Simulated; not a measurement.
# LuH2 (Fm-3m): electron–phonon coupling and resistivity

Question: is the lattice of LuH2 (Fm-3m) stable, and if so, what are its coupling constant and resistivity?

Main program and level: unnamed code; DFT PBEsol, scalar-relativistic, plane waves, PAW; PAW set soft_1.

Experimental background.

“Percolation-induced resistivity drop in cold-pressed LuH2” (2023, arxiv:2304.00558) reports for LuH2, by specific heat (cold-pressed pellets from as-received and ground powders, nearly identical values): Sommerfeld coefficient γ (electronic specific-heat coefficient from C/T vs T^2 below 7 K) 2.1 mJ/(mol K²).

## 1. Set-up

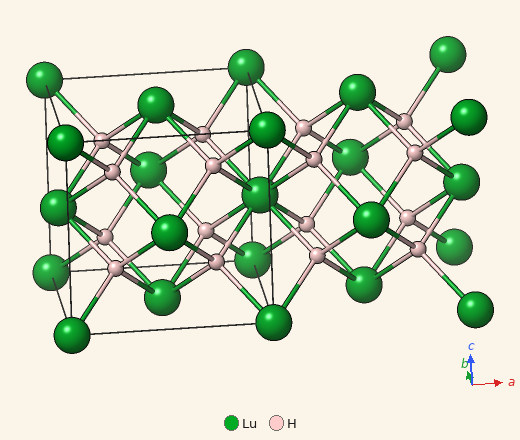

Start, viewed slightly off an axis; lutetium green, hydrogen pink. 2×1×1 cells are drawn. This picture shows the conventional cell, with its axes. Some periodic images of atoms are drawn too.

## 2. Relaxation

Lattice constant and positions set the bands and the force constants, so the cell is relaxed first.

input.yaml

```yaml
crystal:
  lattice:
    - [0.0, 2.5165, 2.5165]
    - [2.5165, 0.0, 2.5165]
    - [2.5165, 2.5165, 0.0]
  atoms:
    - { symbol: Lu, position: [0.0, 0.0, 0.0] }
    - { symbol: H, position: [0.25, 0.25, 0.25] }
    - { symbol: H, position: [0.75, 0.75, 0.75] }
kpoints:
  mp_grid: { grid: [10, 10, 10] }
hamiltonian:
  xc: pbesol
  pseudopotentials: { kind: paw, paw: { folder: soft_1 }, xc_functional: pbe }
scf:
  occupations: { method: gaussian, width: 0.1 }
output:
  forces: true
  stress: true
  eigenvalues: true
relax:
  adjacent_minimum: "off"
  f_tol: 0.005
  max_steps: 80
  cell: { stress_tol: 0.05 }
```

Launch:

```
$ dft run input.yaml --threads 16 --pin off --max-ram 92160MiB --backend cuda --events-out ev --progress --plain --runs-dir out --max-vram 78GiB
```

Numbers of over 12 decimals in the logs are rounded to 6 here.

What it wrote:

```text
Engine: dft, aarch64-unknown-linux-gnu
Pseudopotentials: kind: paw
Pseudopotential: Lu, paw, valence charge 25, recommended cutoff 420 eV (normal), soft_1/Lu.paw
Pseudopotential: H, paw, valence charge 1, recommended cutoff 420 eV (normal), soft_1/H.paw
Functional definition: PBEsol
  exchange = pbesol_x
  correlation = pbesol_c
[...]
Crystal: 3 atoms, lattice volume = 31.873 Å³
Basis set: ecut = 420 eV, 609 PW (Γ), exchange–correlation on 48×48×48 points (8 copies of the dense FFT grid, shifted against one another)
Bands: 18, of which v1, the nominal top of the filled ones, is band 14 counted from 1 (13 counted from 0)
Symmetry: 48 space group operations
Space group: Fm-3m (ITA 225), of the structure as read, at distance tolerance 3.2e-5 Å
k-points: 47 of 1000
Non-local potential: Lu, projectors of the file, l = 0: 3, l = 1: 2, l = 2: 2, l = 3: 3
Non-local potential: H, projectors of the file, l = 0: 2, l = 1: 1
PAW form: soft (Blöchl's): semilocal exchange-correlation on the pseudo side does not see the compensation charge
PAW frozen core: Lu, regenerated for the run's functional, and the local potential with it (the file was generated under x = pbe(κ = 0.804, μ = 0.219515), c = pbe(β = 0.066725))
PAW one-centre angular grid: Lu, 590 points (default); XC on 64 Gauss nodes
PAW one-centre angular grid: H, 110 points (default); XC on 64 Gauss nodes
Initial density: superposition of atomic densities (chi_scale 0.1, normalization cell, long waves kept (reshape's long-wave potential 0.00 eV rms))
Initial wavefunctions: pseudopotential atomic-orbital guess
[...]
Functional: x = pbesol(κ = 0.804, μ = 0.123457), c = pbesol(β = 0.046)
SCF iter   1: F=—  HF=-14646.275663 eV  |F-HF|=—  |Δ(HF+E_count)|=         —  Δρ=8.61e-2  dr2=1.98e0  ethr=3.10e-3  ⟨swp⟩=5.3  Hψ=5126  notcnv=0
preconditioner: auto → none  [insulator: Δε(μ)=0.122 eV  Ē_g=13.056 eV  σ=0.100 eV  W_gap=0.50  n_scr=14 (ndim 8)  ℏωp=32.9 eV  f_vac=0.000  D(μ)=0.50/eV (n_scr^D=0)  ε∞_Penn≈7.3]
SCF iter   2: F=—  HF=-14645.720771 eV  |F-HF|=—  |Δ(HF+E_count)|=   5.55e-1  Δρ=2.73e-2  dr2=1.71e-1  ethr=3.10e-3  ⟨swp⟩=4.0  Hψ=2625  notcnv=0
[...]
SCF iter   8: F=-14645.550725 eV  HF=-14645.550725 eV  |F-HF|=9.42e-10  |Δ(HF+E_count)|=   2.05e-7  Δρ=4.69e-6  dr2=1.33e-9  ethr=3.70e-10  ⟨swp⟩=9.7  Hψ=7045  notcnv=0
SCF 1 converged in 8 iterations: F = -14645.550725 eV  dr2 = 1.33e-9
  greatest PAW one-centre occupation: 0.998 electrons in one spin orbital (limit 2), on the Lu atom at site 0 (counted from 0), in its partial waves of l = 0
relax step   1: F+E_penalty+E_count = -14645.55072521 eV  Δ(F+E_penalty+E_count) = +0.000e0 eV  max|allowed force component| = 7.228e-20 eV/Å  Δτ_max = 0.0000 Å  P = -4.083 GPa  Ω = 31.873 Å³  (8 SCF iters, dr2 threshold 1.00e-7 eV, accepted)
[...]
Crystal: 3 atoms, lattice volume = 27.856 Å³
Basis set: ecut = 420 eV, 537 PW (Γ), exchange–correlation on 48×48×48 points (8 copies of the dense FFT grid, shifted against one another)
[...]
iter 1 solved again at ethr=2.21e-4 eV; its pass at ethr=3.10e-3 eV (dr2=5.95e-2 eV) is discarded
SCF iter   1: F=—  HF=-14645.517409 eV  |F-HF|=—  |Δ(HF+E_count)|=         —  Δρ=1.69e-2  dr2=5.96e-2  ethr=2.21e-4  ⟨swp⟩=1.9  Hψ=7275  notcnv=0
preconditioner: auto → none  [insulator: Δε(μ)=0.128 eV  Ē_g=14.426 eV  σ=0.100 eV  W_gap=0.50  n_scr=14 (ndim 8)  ℏωp=35.2 eV  f_vac=0.000  D(μ)=0.44/eV (n_scr^D=0)  ε∞_Penn≈6.9]
SCF iter   2: F=—  HF=-14645.500185 eV  |F-HF|=—  |Δ(HF+E_count)|=   1.72e-2  Δρ=5.28e-3  dr2=6.65e-3  ethr=2.21e-4  ⟨swp⟩=3.9  Hψ=2257  notcnv=0
[...]
SCF iter   7: F=-14645.493483 eV  HF=-14645.493483 eV  |F-HF|=2.68e-8  |Δ(HF+E_count)|=   6.04e-7  Δρ=2.59e-5  dr2=9.60e-8  ethr=1.11e-9  ⟨swp⟩=8.4  Hψ=7164  notcnv=0
SCF 2 converged in 7 iterations: F = -14645.493483 eV  dr2 = 9.60e-8
relax step   2: F+E_penalty+E_count = -14645.49348313 eV  Δ(F+E_penalty+E_count) = +5.724e-2 eV  max|allowed force component| = 2.217e-18 eV/Å  Δτ_max = 0.0000 Å  P = +10.457 GPa  Ω = 27.856 Å³  energy of the carried Pulay correction = +3.451e-3 eV  (7 SCF iters, dr2 threshold 3.00e-7 eV, rejected (line search))
[...]
Crystal: 3 atoms, lattice volume = 30.633 Å³
[...]
iter 1 solved again at ethr=1.37e-4 eV; its pass at ethr=3.10e-3 eV (dr2=3.71e-2 eV) is discarded
[...]
SCF iter  10: F=-14645.570050 eV  HF=-14645.570050 eV  |F-HF|=1.82e-12  |Δ(HF+E_count)|=  5.46e-11  Δρ=1.49e-7  dr2=2.46e-12  ethr=1.00e-12  ⟨swp⟩=12.8  Hψ=8818  notcnv=0
SCF 3 converged in 10 iterations: F = -14645.570050 eV  dr2 = 2.46e-12
relax step   3: F+E_penalty+E_count = -14645.57004986 eV  Δ(F+E_penalty+E_count) = -1.932e-2 eV  max|allowed force component| = 7.710e-19 eV/Å  Δτ_max = 0.0000 Å  P = -0.533 GPa  Ω = 30.633 Å³  energy of the carried Pulay correction = +1.018e-3 eV  (10 SCF iters, accepted)
[...]
relax step   4: F+E_penalty+E_count = -14645.57046560 eV  Δ(F+E_penalty+E_count) = -4.157e-4 eV  max|allowed force component| = 8.433e-19 eV/Å  Δτ_max = 0.0000 Å  P = -0.014 GPa  Ω = 30.470 Å³  energy of the carried Pulay correction = +1.155e-3 eV  (5 SCF iters, dr2 threshold 3.00e-7 eV, accepted)
[...]
iter 1 solved again at ethr=3.47e-9 eV; its pass at ethr=3.10e-3 eV (dr2=9.37e-7 eV) is discarded
SCF iter   1: F=—  HF=-14645.569377 eV  |F-HF|=—  |Δ(HF+E_count)|=         —  Δρ=9.45e-5  dr2=3.56e-7  ethr=3.47e-9  ⟨swp⟩=5.7  Hψ=9242  notcnv=0
[...]
SCF iter   2: F=—  HF=-14645.569392 eV  |F-HF|=—  |Δ(HF+E_count)|=   1.44e-5  Δρ=7.12e-5  dr2=5.76e-7  ethr=1.32e-9  ⟨swp⟩=3.1  Hψ=1923  notcnv=0
SCF iter   3: F=—  HF=-14645.569392 eV  |F-HF|=—  |Δ(HF+E_count)|=   6.69e-8  Δρ=3.71e-5  dr2=1.02e-7  ethr=1.32e-9  ⟨swp⟩=2.9  Hψ=1863  notcnv=0
SCF iter   4: F=—  HF=-14645.569392 eV  |F-HF|=—  |Δ(HF+E_count)|=   6.94e-8  Δρ=1.52e-5  dr2=1.75e-8  ethr=3.78e-10  ⟨swp⟩=2.0  Hψ=1247  notcnv=0
[...]
SCF iter   6: F=—  HF=-14645.569392 eV  |F-HF|=—  |Δ(HF+E_count)|=   1.88e-9  Δρ=1.20e-6  dr2=3.21e-10  ethr=8.21e-12  ⟨swp⟩=2.2  Hψ=1432  notcnv=0
SCF iter   7: F=—  HF=-14645.569392 eV  |F-HF|=—  |Δ(HF+E_count)|=  7.28e-12  Δρ=1.81e-7  dr2=1.10e-11  ethr=1.00e-12  ⟨swp⟩=7.6  Hψ=6652  notcnv=0
SCF iter   8: F=-14645.569392 eV  HF=-14645.569392 eV  |F-HF|=3.64e-12  |Δ(HF+E_count)|=  7.28e-12  Δρ=4.64e-8  dr2=2.61e-13  ethr=1.00e-12  ⟨swp⟩=7.3  Hψ=4674  notcnv=0
SCF 5 converged in 8 iterations: F = -14645.569392 eV  dr2 = 2.61e-13
relax step   5: F+E_penalty+E_count = -14645.56939196 eV  Δ(F+E_penalty+E_count) = +1.074e-3 eV  max|allowed force component| = 7.710e-19 eV/Å  Δτ_max = 0.0000 Å  P = -0.027 GPa  Ω = 30.470 Å³  stress off target by 2.68e-2 GPa  SCF on the basis re-selected at this cell (its energy is not comparable with the rows above)  (8 SCF iters)
basis re-selected at this cell: Δ(F+E_penalty+E_count) = +1.074e-3 eV, ΔP = -0.013 GPa vs the last step (what re-selecting the basis moved, of the pressure what is left beyond the Pulay correction that the steps carried, after the strain that the cell walked since its last selection, with what the two solves' SCF thresholds leave and, on support functions, any second-order correction that the steps lacked; it is no m [...]
SCF converged after 8 iterations
Free energy (F): -14645.569392 eV
Harris-Foulkes:  -14645.569392 eV  (|F-HF|=3.64e-12)
Internal energy: -14645.567071 eV  (E = F + TS)
E sigma→0 (E₀):  -14645.568231 eV
Entropy (-TS):   -0.002321 eV (-0.774 meV/atom)
Fermi energy:    13.828444 eV
--- Per-component energies (eV) ---
  E_band       = 11.217746
  E_kinetic    = 449.963299
  E_local      = -6799.781859  (includes V_loc(G=0)·N_el)
  E_nonlocal   = 684.411639
  E_hartree    = 2840.256855
  E_xc         = -226.285108
  E_vxc        = -278.200705  (∫ρ·V_xc dr)
  E_paw        = -7301.197682  (= ΣΔE_a)
  E_vpaw       = 274.313635  (= ΣTr[D̂ρ^β])
  E_aug_tail   = -0.001988  (compensation charges beyond the density's cutoff)
  E_ewald      = -4294.124112
  E_core_change = 1.191885  (= ΣΔE_core)
  E_smearing   = -0.002321  (= −TS)
  E_closure    = 0.000000  (closes the sum)
  Σ components = -14645.569392   (vs F -14645.569392, Δ=0.00e0)
--- Forces (eV/Å), atoms counted from 1 ---
  atom   1  Lu    -0.00000000     0.00000000    -0.00000000
  atom   2  H     -0.00000000     0.00000000    -0.00000000
  atom   3  H      0.00000000     0.00000000     0.00000000
  max |Σ_I F_I| component: 9.49e-20 eV/Å
--- Stress (GPa, compression-positive) ---
       -0.026764      -0.000000       0.000000
       -0.000000      -0.026764       0.000000
        0.000000       0.000000      -0.026764
  P = ⅓ Tr σ = -0.0268 GPa (-0.268 kbar)
--- Band table (eV; the first three rows and the last of 47) ---
  k-point 0: bands = [... 10 lower, 9.0795, 9.0795, 13.4625, 15.1902, 15.1902, 15.1902, 18.1646, 18.1646]
  k-point 1: bands = [... 10 lower, 9.0708, 9.0798, 12.4364, 15.3246, 15.3246, 16.4999, 18.0028, 18.0028]
  k-point 2: bands = [... 10 lower, 9.0510, 9.0805, 11.2140, 15.5687, 15.5687, 17.8468, 17.8468, 18.3572]
  k-point 46: bands = [... 10 lower, 9.0428, 9.2466, 9.5419, 12.4445, 15.9500, 20.1060, 20.4497, 20.6317]
--- Relaxed structure (4 steps of the walk, 3 accepted, 1 SCFs on fresh bases) ---
  F+E_penalty+E_count = -14645.56939196 eV   max|allowed force component| = 7.710e-19 eV/Å   (the final SCF, on the basis selected at the relaxed cell)
  cell:  # Å, volume = 30.4699 Å³
    - [0, 2.479023, 2.479023]
    - [2.479023, 0, 2.479023]
    - [2.479023, 2.479023, 0]
  atoms:
    - { symbol: Lu, position: [0, 0, 0] }
    - { symbol: H, position: [0.25, 0.25, 0.25] }
    - { symbol: H, position: [0.75, 0.75, 0.75] }
```

Run time: 3 s. Hardware: 1 × NVIDIA GB200 with 16 threads of Arm Neoverse V2, shared host; peak memory 1.1 GiB.

Step by step:

```
step  energy less that of the first step (eV)  largest force component (eV/Å)  pressure (GPa)  volume (Å³)
   1                                   0.0000                          0.0000           -4.08        31.87
   2                                   0.0572                          0.0000           10.46        27.86
   3                                  -0.0193                          0.0000           -0.53        30.63
   4                                  -0.0197                          0.0000           -0.01        30.47
  5*                                  -0.0187                          0.0000           -0.03        30.47
```

Relaxation steps marked * repeat the geometry before them on a plane-wave basis chosen anew for their cell, so energy and pressure can jump there. Relaxation step 2 was tried and not accepted.

The run keeps the 48 symmetry operations that it works with, so distortions that break them were not tested.

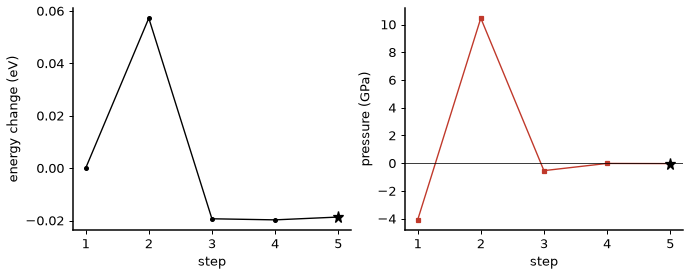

Energy and pressure along the relaxation. Stars mark steps on a basis chosen anew.

```
conventional cell, symmetrised  before  after  change
                         a (Å)   5.033  4.958  -1.5 %
                         b (Å)   5.033  4.958  -1.5 %
                         c (Å)   5.033  4.958  -1.5 %
              volume (Å³/atom)   10.62  10.16  -4.4 %
```

The relaxed structure:

```xyz
3
Lattice="0.0000 2.4790 2.4790 2.4790 0.0000 2.4790 2.4790 2.4790 0.0000" Properties=species:S:1:pos:R:3 pbc="T T T"
Lu    0.0000    0.0000    0.0000
H     1.2395    1.2395    1.2395
H     3.7185    3.7185    3.7185
```

Numbers from this step:

- pressure: -0.02676 GPa
- volume per atom: 10.16 Å³/atom
- metallic on mesh: yes
- gap on the k-mesh: 0 eV

The largest force is now zero by symmetry and the largest stress component 0.027 GPa, small enough for phonons.

(Continued in part 2 of 3.)

[Logs are printed without paths, hosts, clocks, repeated set-up lines and the standing remarks that a program may print on its own settings, such as how far it seeks lower states.]

[Hosts, paths, dates, database ids (printed as entryN), source tags and the programs' standing remarks are cut or masked in the printed files.]
